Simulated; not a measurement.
# Atoms in ZnGa₂S₄

ZnGa₂S₄ in the tetragonal space group I4̄, with a = 5.183 Å and c = 10.215 Å. Cell and atoms were relaxed with PBEsol with D3(BJ) dispersion.

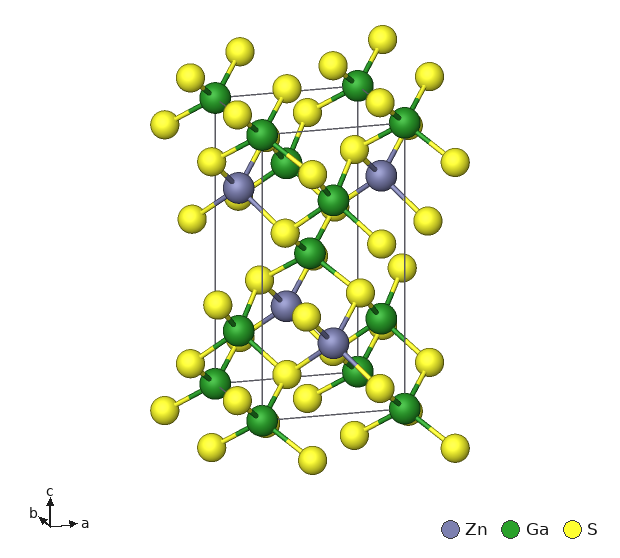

Thin lines mark the conventional cell. Atoms beyond the cell are drawn where they complete the neighbours of those inside.

**By how many S atoms is Zn surrounded, and in which shape?** Four S, at the corners of a tetrahedron, 2.31 Å away.

**By how many S atoms is Ga surrounded, and in which shape?** Four S, at the corners of a distorted tetrahedron, 2.27 Å away.

**And seen from S: to which atoms is it bound?** To two Ga and one Zn.

Whether ZnGa₂S₄ takes this structure at room conditions isn't tested here.

Measured cost: 34 s on 4 threads of Intel Xeon Platinum 8488C (Sapphire Rapids), shared host (cell relaxation, PBEsol+D3(BJ), ZnGa2S4, 7 atoms, k-mesh 6×6×6, cutoff 420 eV).
